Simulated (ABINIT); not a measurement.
Two runs on TiO2 (Rutile).

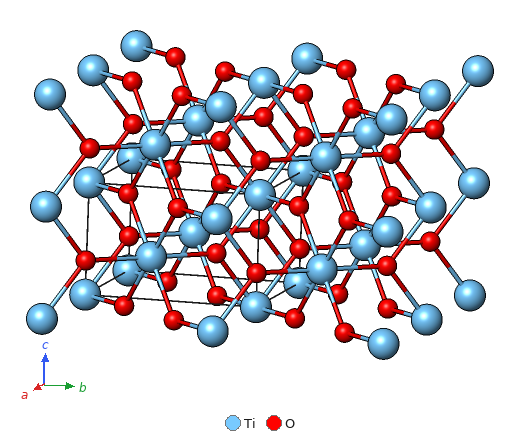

The structure (titanium blue, oxygen red). 2×2×2 cells are drawn. Some periodic images of atoms are drawn too.

```cif
data_structure
_symmetry_space_group_name_H-M 'P 1'
_symmetry_Int_Tables_number 1
_cell_length_a 4.5922
_cell_length_b 4.5922
_cell_length_c 2.9574
_cell_angle_alpha 90.000
_cell_angle_beta 90.000
_cell_angle_gamma 90.000
_cell_volume 62.37
loop_
_atom_site_label
_atom_site_type_symbol
_atom_site_fract_x
_atom_site_fract_y
_atom_site_fract_z
_atom_site_occupancy
Ti1 Ti 0.00000 0.00000 0.00000 1
Ti2 Ti 0.50000 0.50000 0.50000 1
O3 O 0.30496 0.30496 0.00000 1
O4 O 0.19504 0.80496 0.50000 1
O5 O 0.69504 0.69504 0.00000 1
O6 O 0.80496 0.19504 0.50000 1
```

The cell and positions come from the Crystallography Open Database and are kept as given unless a step says otherwise.

The first (ABINIT, G0W0 on PBE, norm-conserving files, 2×2×4 mesh, 81 bands, screening to 68.6 eV, Godby-Needs plasmon pole) moved the gap on the mesh from 1.92 eV to 3.40 eV.

Question: What gap does the second give (ABINIT, G0W0 on PBE, norm-conserving files, 2×2×4 mesh, 163 bands, screening to 123.5 eV, Godby-Needs plasmon pole)?

3.21 eV, that is −0.19 eV from the first. More bands and a higher cutoff deepen the correlation part, unequally for the two edges.

The 2×2×4 mesh is coarse for this cell, which bears on the long-range parts of exchange and screening.

Measured cost of this study's runs, whether or not they are used above (ABINIT, PBE, TiO2, 6 atoms, cutoff 38 Ha), all on 8 MPI ranks of Arm Neoverse V2, shared host:

| run | k-mesh | bands | screening cutoff | frequencies | wall time |
| --- | --- | --- | --- | --- | --- |
| SCF | 4×4×8 | – | – | – | 33 s |
| states at fixed density | 2×2×4 | 494 | – | – | 2.4 min |
| screening | 2×2×4 | 81 | 2.5 Ha | plasmon pole | 12 s |
| G0W0 self-energy | 2×2×4 | 81 | 2.5 Ha | plasmon pole | 3.8 s |
| screening | 2×2×4 | 163 | 4.5 Ha | plasmon pole | 36 s |
| G0W0 self-energy | 2×2×4 | 163 | 4.5 Ha | plasmon pole | 12 s |

Each time is that of one step. Some steps read the files of earlier runs, which need not all be listed here.

[Paths, hosts, dates, memory and timing lines, banners, echoed tables and standing remarks are left out of the program output.]

[Logs are printed without paths, hosts, clocks, repeated set-up lines and the standing remarks that a program may print on its own settings, such as how far it seeks lower states.]

[Runs of the session that timed out or met a known fault of the program may be left out.]

[Hosts, paths, dates, database ids (printed as entryN), source tags and the programs' standing remarks are cut or masked in the printed files.]

[G0W0 gaps are taken among the corrected bands and points alone; a level outside them can change the order at an edge.]

[Where the unnamed code stands beside ABINIT at settings called matched, ABINIT's density can come from a denser mesh and the files from another edition; pairs whose starting gaps differed by over 0.03 eV were left out, so agreement reads better than it is.]
